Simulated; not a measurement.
## Single-point calculation, with input and output: Ni

- system: Ni (Fm-3m, 8 atoms in the cell)
- method: DFT PBEsol, scalar-relativistic, plane waves, PAW, spin-polarised

The structure derives from an entry of the Crystallography Open Database. It belongs to a series of runs on one base structure; here: the relaxed cell repeated 8 times. Figures and captions count atoms from 1; the log counts them from 0 in places.

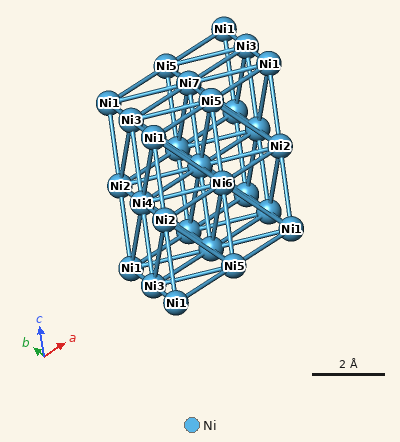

**Figure 1.** The input geometry (ball-and-stick view of the cell of the calculation, seen slightly off an axis; atoms are numbered from 1 in the order of the input). An atom can appear more than once, as a periodic image.

Results in brief

```tsv
quantity	value
outcome	converged
space group (tolerance 0.01 Å)	Fm-3m (225)
electrons treated	144
free energy	−46439.8655 eV
Fermi energy	19.087 eV
gap on the k-point mesh	none (metallic)
net moment of the cell	4.74 μB
integrated absolute moment	5.37 μB
pressure	−0.17 GPa
largest force (length of the vector)	under 0.001 eV/Å
hardware	2 threads of Intel Xeon @ 2.50GHz (Skylake/Cascade Lake), 32 GiB of memory available, shared host
wall time	30 s (CPU time 57 s)
peak memory	0.71 GiB
```

Input
```yaml
crystal:
  lattice:
    - [0.0, 3.4631500256, 3.4631500256]
    - [3.4631500256, 0.0, 3.4631500256]
    - [3.4631500256, 3.4631500256, 0.0]
  atoms:
    - { symbol: Ni, position: [0.0, 0.0, 0.0], spin: 0.73 }
    - { symbol: Ni, position: [0.0, 0.0, 0.5], spin: 0.73 }
    - { symbol: Ni, position: [0.0, 0.5, 0.0], spin: 0.73 }
    - { symbol: Ni, position: [0.0, 0.5, 0.5], spin: 0.73 }
    - { symbol: Ni, position: [0.5, 0.0, 0.0], spin: 0.73 }
    - { symbol: Ni, position: [0.5, 0.0, 0.5], spin: 0.73 }
    - { symbol: Ni, position: [0.5, 0.5, 0.0], spin: 0.73 }
    - { symbol: Ni, position: [0.5, 0.5, 0.5], spin: 0.73 }
basis:
  ecutwfc: 420
kpoints:
  mp_grid: { grid: [8, 8, 8] }
hamiltonian:
  xc: pbesol
scf:
  occupations: { method: gaussian, width: 0.15 }
output:
  forces: true
  stress: true
  eigenvalues: true
  populations: true
magnetization:
  spin_polarized: true
```

Run as:
```bash
dft run input.yaml --threads 2 --pin off --max-ram 5120MiB --backend cpu --events-out ev --progress --plain --runs-dir out
```

Output
```
Engine: dft, x86_64-unknown-linux-gnu
Pseudopotentials: kind: paw
Pseudopotential: Ni, paw, valence charge 18, recommended cutoff 420 eV (normal), Ni.paw
Functional definition: PBEsol
  exchange = pbesol_x
  correlation = pbesol_c
Crystal: 8 atoms, lattice volume = 83.070 Å³
Basis set: ecut = 420 eV, 1639 PW (Γ), exchange–correlation on 72×72×72 points (8 copies of the dense FFT grid, shifted against one another)
Bands: 90, of which v1, the nominal top of the filled ones, is band 72 counted from 1 (71 counted from 0)
Symmetry: 384 space group operations
Space group: Fm-3m (ITA 225), of the structure as read, at distance tolerance 4.4e-5 Å
Magnetic group: BNS 225.116 (UNI 1618), of the structure as read, at distance tolerance 4.4e-5 Å
k-points: 29 of 512
Non-local potential: Ni, projectors of the file, l = 0: 3, l = 1: 2, l = 2: 3, l = 3: 1
PAW form: soft (Blöchl's): semilocal exchange-correlation on the pseudo side does not see the compensation charge
PAW frozen core: Ni, regenerated for the run's functional, and the local potential with it (the file was generated under x = pbe(κ = 0.804, μ = 0.2195149727645171), c = pbe(β = 0.06672455060314922))
PAW one-centre angular grid: Ni, 590 points (default); XC on 64 Gauss nodes
Initial density: superposition of atomic densities (chi_scale 0.1, normalization cell)
Starting moments: Σ|m| = 5.84 μB on 8 of 8 sites
Initial wavefunctions: pseudopotential atomic-orbital guess
Functional: x = pbesol(κ = 0.804, μ = 0.12345679012345678), c = pbesol(β = 0.046)
SCF iter   1: F=—  HF=-46434.457459 eV  |F-HF|=—  |Δ(HF+E_count)|=         —  Δρ=1.02e-1 (↑2.13e-2 ↓1.02e-1)  dr2=7.18e0  dr2_m=1.32e0  M=6.814 μB ∫|m|=7.160 μB  β_m=0.30  ethr=3.10e-3  ⟨swp⟩=4.6  Hψ=15500  notcnv=0  defer=107
Mixer restart at iter 1: flushing history
preconditioner: auto → Kerker (q_TF=auto, 2.990 Å⁻¹)  [metal: Δε(μ)=0.007 eV  Ē_g=8.696 eV  σ=0.150 eV  W_gap=0.02  n_scr=26 (ndim 8)  ℏωp=36.4 eV  f_vac=0.000  D(μ)=11.48/eV (n_scr^D=168)]
spin=Collinear: Kerker preconditioning applied to the charge; magnetization (m = ρ↑ − ρ↓) channel mixes plain (no charge-response kernel on spin).
SCF iter   2: F=—  HF=-46432.519699 eV  |F-HF|=—  |Δ(HF+E_count)|=    1.94e0  Δρ=2.59e-2 (↑2.59e-2 ↓2.32e-2)  dr2=1.04e-1  dr2_m=3.62e-1  M=6.329 μB ∫|m|=6.746 μB  β_m=0.32  ethr=3.10e-3  ⟨swp⟩=2.3  Hψ=8448  notcnv=0  defer=438
SCF iter   3: F=—  HF=-46435.299154 eV  |F-HF|=—  |Δ(HF+E_count)|=    2.78e0  Δρ=1.86e-2 (↑1.86e-2 ↓9.41e-3)  dr2=1.40e-1  dr2_m=5.30e-2  M=5.933 μB ∫|m|=6.413 μB  β_m=0.49  ethr=7.23e-5  ⟨swp⟩=2.0  Hψ=9515  notcnv=0  defer=452
SCF iter   4: F=—  HF=-46438.630538 eV  |F-HF|=—  |Δ(HF+E_count)|=    3.33e0  Δρ=2.70e-2 (↑7.08e-3 ↓2.70e-2)  dr2=4.40e-1  dr2_m=1.10e-1  M=5.086 μB ∫|m|=5.685 μB  β_m=0.52  ethr=7.23e-5  ⟨swp⟩=2.0  Hψ=9527  notcnv=0  defer=448
SCF iter   5: F=—  HF=-46439.104464 eV  |F-HF|=—  |Δ(HF+E_count)|=   4.74e-1  Δρ=7.66e-3 (↑6.37e-3 ↓7.66e-3)  dr2=7.75e-2  dr2_m=2.78e-3  M=4.961 μB ∫|m|=5.548 μB  β_m=0.63  ethr=7.23e-5  ⟨swp⟩=2.0  Hψ=8173  notcnv=0  defer=418
SCF iter   6: F=—  HF=-46439.843850 eV  |F-HF|=—  |Δ(HF+E_count)|=   7.39e-1  Δρ=8.63e-3 (↑8.63e-3 ↓4.94e-3)  dr2=1.08e-2  dr2_m=3.43e-2  M=4.738 μB ∫|m|=5.342 μB  β_m=0.82  ethr=5.38e-5  ⟨swp⟩=2.0  Hψ=9135  notcnv=0  defer=409
SCF iter   7: F=—  HF=-46439.857269 eV  |F-HF|=—  |Δ(HF+E_count)|=   1.34e-2  Δρ=7.87e-3 (↑7.87e-3 ↓2.87e-3)  dr2=1.71e-2  dr2_m=2.09e-2  M=4.731 μB ∫|m|=5.339 μB  β_m=0.91  ethr=7.53e-6  ⟨swp⟩=1.0  Hψ=5572  notcnv=0  defer=404
SCF iter   8: F=—  HF=-46439.865271 eV  |F-HF|=—  |Δ(HF+E_count)|=   8.00e-3  Δρ=9.75e-4 (↑1.99e-4 ↓9.75e-4)  dr2=4.16e-4  dr2_m=2.25e-4  M=4.733 μB ∫|m|=5.357 μB  β_m=0.95  ethr=7.53e-6  ⟨swp⟩=2.0  Hψ=7961  notcnv=0  defer=408
SCF iter   9: F=—  HF=-46439.865526 eV  |F-HF|=—  |Δ(HF+E_count)|=   2.55e-4  Δρ=4.53e-4 (↑1.76e-4 ↓4.53e-4)  dr2=4.29e-5  dr2_m=7.35e-5  M=4.735 μB ∫|m|=5.361 μB  β_m=0.98  ethr=2.89e-7  ⟨swp⟩=2.0  Hψ=7174  notcnv=0  defer=408
SCF iter  10: F=—  HF=-46439.865529 eV  |F-HF|=—  |Δ(HF+E_count)|=   2.91e-6  Δρ=6.38e-5 (↑1.74e-5 ↓6.38e-5)  dr2=3.29e-6  dr2_m=4.80e-7  M=4.736 μB ∫|m|=5.363 μB  β_m=0.96  ethr=2.98e-8  ⟨swp⟩=1.6  Hψ=6698  notcnv=0  defer=403
SCF iter  11: F=—  HF=-46439.865530 eV  |F-HF|=—  |Δ(HF+E_count)|=   5.58e-7  Δρ=3.61e-6 (↑3.03e-6 ↓3.61e-6)  dr2=7.91e-10  dr2_m=8.13e-9  M=4.736 μB ∫|m|=5.363 μB  β_m=0.98  ethr=2.29e-9  ⟨swp⟩=2.0  Hψ=8385  notcnv=0  defer=403
SCF iter  12: F=-46439.865530 eV  HF=-46439.865530 eV  |F-HF|=2.76e-10  |Δ(HF+E_count)|=  6.55e-11  Δρ=5.93e-7 (↑1.92e-7 ↓5.93e-7)  dr2=3.12e-10  dr2_m=3.54e-11  M=4.736 μB ∫|m|=5.363 μB  ethr=1.00e-12  ⟨swp⟩=6.1  Hψ=20910  notcnv=0
SCF 1 converged in 12 iterations: F = -46439.865530 eV  dr2 = 3.12e-10
  greatest PAW one-centre occupation: 1.001 electrons in one spin orbital (limit 2), on the Ni atom at site 7 (counted from 0), in its partial waves of l = 1
```

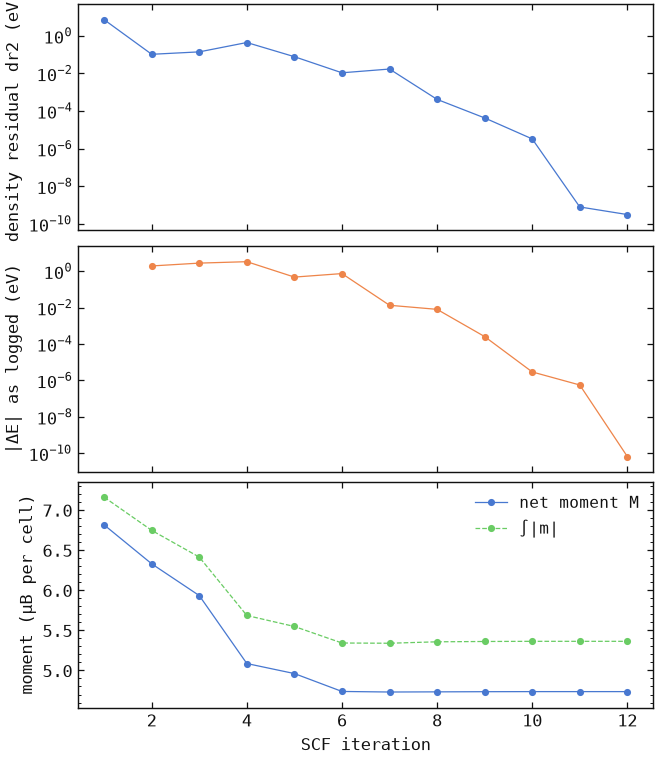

**Figure 2.** Convergence of the self-consistent field: density residual dr2, size of the energy change and magnetic moment against the SCF iteration. The residual comes down, with one marked jump up, by a factor of about 3, at step 4. The net moment goes from 6.8 to 4.7 μB per cell.

```
SCF converged after 12 iterations
Magnetization: 4.7365 μB (74.3682 up, 69.6318 down)
Absolute magnetization: 5.3694 μB (∫|ρ↑−ρ↓|, with the PAW one-centre terms)
Spin contamination: 0.0414 ħ² per cell (⟨S²⟩ above its minimum at these occupations)
Per-site moments (μB) at R_I (Å): [(0.6259551928787648, 1.010136957789352), (0.6259551928787648, 1.010136957789352), (0.625955192878764, 1.010136957789352), (0.625955192878764, 1.010136957789352), (0.6259551928787648, 1.010136957789352), (0.6259551928787648, 1.010136957789352), (0.625955192878764, 1.010136957789352), (0.625955192878764, 1.010136957789352)]
Free energy (F): -46439.865530 eV
Harris-Foulkes:  -46439.865530 eV  (|F-HF|=2.76e-10)
Internal energy: -46439.719340 eV  (E = F + TS)
E sigma→0 (E₀):  -46439.792435 eV
Entropy (-TS):   -0.146189 eV (-18.274 meV/atom)
Fermi energy:    19.087060 eV
--- Per-component energies (eV) ---
  E_band       = -2146.128528
  E_kinetic    = 2266.058190
  E_local      = -26866.254840  (includes V_loc(G=0)·N_el)
  E_nonlocal   = 5086.935527
  E_hartree    = 11211.071161
  E_xc         = -679.189647
  E_vxc        = -879.103761  (∫ρ·V_xc dr)
  E_paw        = -12753.390917  (= ΣΔE_a)
  E_vpaw       = -4175.913550  (= ΣTr[D̂ρ^β])
  E_aug_tail   = 0.003859  (compensation charges beyond the density's cutoff)
  E_ewald      = -24706.530985
  E_core_change = 1.578311  (= ΣΔE_core)
  E_smearing   = -0.146189  (= −TS)
  E_closure    = 0.000000  (closes the sum)
  Σ components = -46439.865530   (vs F -46439.865530, Δ=0.00e0)
--- Forces (eV/Å), atoms counted from 1 ---
  atom   1  Ni     0.00000000    -0.00000000     0.00000000
  atom   2  Ni     0.00000000    -0.00000000     0.00000000
  atom   3  Ni     0.00000000    -0.00000000     0.00000000
  atom   4  Ni     0.00000000    -0.00000000     0.00000000
  atom   5  Ni     0.00000000     0.00000000    -0.00000000
  atom   6  Ni     0.00000000     0.00000000     0.00000000
  atom   7  Ni     0.00000000     0.00000000    -0.00000000
  atom   8  Ni     0.00000000     0.00000000     0.00000000
  max |Σ_I F_I| component: 2.36e-28 eV/Å
--- Stress (GPa, compression-positive) ---
       -0.165137       0.000000       0.000000
       -0.000000      -0.165137      -0.000000
       -0.000000       0.000000      -0.165137
  P = ⅓ Tr σ = -0.1651 GPa (-1.651 kbar)
--- Band table (eV; the first three rows and the last of 58) ---
  k-point 0 ↑: bands = ["-84.3252", "-84.2830", "-84.2830", "-84.2830", "-84.2830", "-84.2692", "-84.2692", "-84.2692", "-44.9660", "-44.9660", "-44.9660", "-44.9660", "-44.9517", "-44.9517", "-44.9517", "-44.8013", "-44.8013", "-44.8013", "-44.8013", "-44.8013", "-44.8013", "-44.7410", "-44.7410", "-44.7410", "-44.7410", "-44.7410", "-44.7410", "-44.7410", "-44.7410", "-44.7033", "-44.7033", "-44.7033", "9.5855", "13.9176", "13.9176", "13.9176", "13.9176", "14.0879", "14.0879", "14.0879", "14.6077", "14.6077", "14.6077", "16.5358", "16.5358", "16.5358", "16.5396", "16.5396", "16.5396", "16.5396", "16.5396", "16.5396", "16.5396", "16.5396", "17.7977", "17.7977", "18.5279", "18.5279", "18.5279", "18.5279", "18.5279", "18.5279", "18.5279", "18.5279", "18.5590", "18.5590", "18.5590", "18.5590", "18.5717", "18.5717", "18.5717", "18.6814", "18.6814", "18.6814", "18.6814", "18.6814", "18.6814", "21.4134", "21.4134", "21.4134", "25.0225", "25.0225", "25.0225", "25.0225", "28.6406", "28.6406", "28.6406", "34.2061", "34.2061", "34.2061"]
  k-point 1 ↑: bands = ["-84.3236", "-84.2846", "-84.2825", "-84.2825", "-84.2825", "-84.2697", "-84.2697", "-84.2697", "-44.9617", "-44.9617", "-44.9617", "-44.9561", "-44.9467", "-44.9467", "-44.9467", "-44.8047", "-44.8047", "-44.8047", "-44.7991", "-44.7991", "-44.7991", "-44.7471", "-44.7471", "-44.7471", "-44.7433", "-44.7433", "-44.7433", "-44.7396", "-44.7396", "-44.7134", "-44.7048", "-44.7048", "9.7440", "13.8469", "14.0035", "14.0035", "14.0035", "14.1496", "14.1496", "14.1496", "14.6611", "14.6611", "14.6611", "16.4698", "16.4698", "16.4698", "16.4921", "16.5643", "16.5643", "16.5728", "16.5728", "16.6060", "16.6060", "16.6060", "17.6668", "17.6668", "17.6668", "17.7817", "17.7817", "17.9810", "18.3947", "18.3947", "18.3947", "18.4675", "18.4675", "18.5007", "18.5007", "18.5007", "18.5318", "18.5318", "18.5318", "18.6517", "18.6517", "18.6517", "19.4593", "19.4593", "19.4593", "21.4905", "21.4905", "21.4905", "25.1637", "25.1637", "25.1637", "25.9565", "29.0372", "29.0372", "29.0372", "33.2434", "33.2434", "33.2434"]
  k-point 2 ↑: bands = ["-84.3191", "-84.2892", "-84.2810", "-84.2810", "-84.2810", "-84.2712", "-84.2712", "-84.2712", "-44.9499", "-44.9499", "-44.9499", "-44.9340", "-44.9340", "-44.9340", "-44.9279", "-44.8126", "-44.8126", "-44.8126", "-44.7925", "-44.7925", "-44.7925", "-44.7641", "-44.7641", "-44.7641", "-44.7499", "-44.7499", "-44.7499", "-44.7422", "-44.7355", "-44.7355", "-44.7089", "-44.7089", "10.2100", "13.5462", "14.2410", "14.2410", "14.2410", "14.3252", "14.3252", "14.3252", "14.8137", "14.8137", "14.8137", "16.2549", "16.2549", "16.2549", "16.3771", "16.6314", "16.6314", "16.6661", "16.6661", "16.7993", "16.7993", "16.7993", "16.9327", "16.9327", "16.9327", "16.9700", "17.7403", "17.7403", "17.7403", "17.7511", "17.7511", "18.2511", "18.2511", "18.2511", "18.3028", "18.3028", "18.5431", "18.5431", "18.5431", "18.6247", "18.6247", "18.6247", "20.3066", "20.3066", "20.3066", "21.5924", "21.5924", "21.5924", "25.6255", "25.6255", "25.6255", "28.1160", "30.1053", "30.1053", "30.1053", "31.4477", "31.4477", "31.4477"]
  k-point 28 ↓: bands = ["-83.5100", "-83.5100", "-83.5100", "-83.5100", "-83.4896", "-83.4896", "-83.4896", "-83.4896", "-44.1330", "-44.1330", "-44.1330", "-44.1330", "-44.0982", "-44.0982", "-44.0982", "-44.0982", "-44.0980", "-44.0980", "-44.0980", "-44.0980", "-44.0105", "-44.0105", "-44.0105", "-44.0105", "-44.0072", "-44.0072", "-44.0072", "-44.0072", "-43.9744", "-43.9744", "-43.9744", "-43.9744", "13.2387", "13.2387", "13.2387", "13.2387", "15.6671", "15.6671", "15.6671", "15.6671", "16.0846", "16.0846", "16.0846", "16.0846", "16.2457", "16.2457", "16.2457", "16.2457", "16.4106", "16.4106", "16.4106", "16.4106", "17.1360", "17.1360", "17.1360", "17.1360", "18.1666", "18.1666", "18.1666", "18.1666", "18.1923", "18.1923", "18.1923", "18.1923", "18.2094", "18.2094", "18.2094", "18.2094", "19.0507", "19.0507", "19.0507", "19.0507", "19.3254", "19.3254", "19.3254", "19.3254", "23.4168", "23.4168", "23.4168", "23.4168", "28.3243", "28.3243", "28.3243", "28.3243", "30.6740", "30.6740", "30.6740", "30.6740", "34.8803", "34.8803"]
--- Löwdin populations: 8 sites ---
  site symbol       q [e]    m [muB]
     0     Ni     17.7760     0.6187
     1     Ni     17.7760     0.6187
     2     Ni     17.7760     0.6187
     3     Ni     17.7760     0.6187
     4     Ni     17.7760     0.6187
     5     Ni     17.7760     0.6187
     6     Ni     17.7760     0.6187
     7     Ni     17.7760     0.6187
  spilling = 0.012446 (of n_electrons = 144.000000)
```

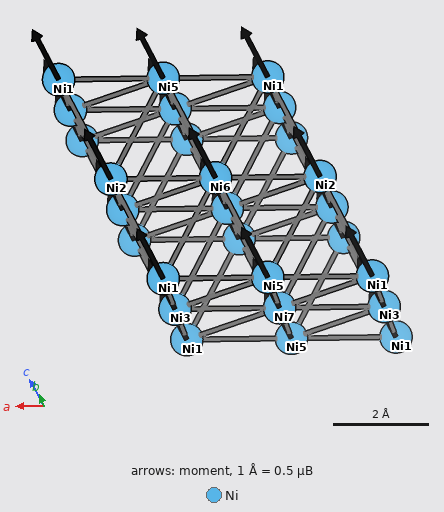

**Figure 3.** Magnetic moments of the sites as black arrows (ball-and-stick view of the cell of the calculation, seen at an oblique angle; atoms are numbered from 1 in the order of the input); small moments hardly show. The run is collinear, so the axis drawn is arbitrary. Site moments: all 8 Ni atoms (0.63 μB). They are counted near the atoms and needn't add up to the moment of the cell.

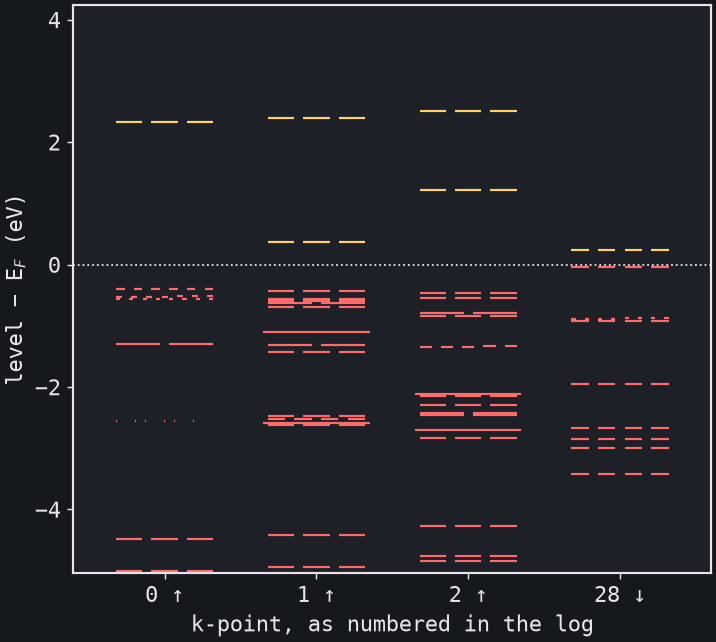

**Figure 4.** Kohn–Sham levels near the Fermi level (dotted) at the few k-points that the log prints; levels within 0.02 eV of each other stand side by side. The system is metallic on the full mesh.
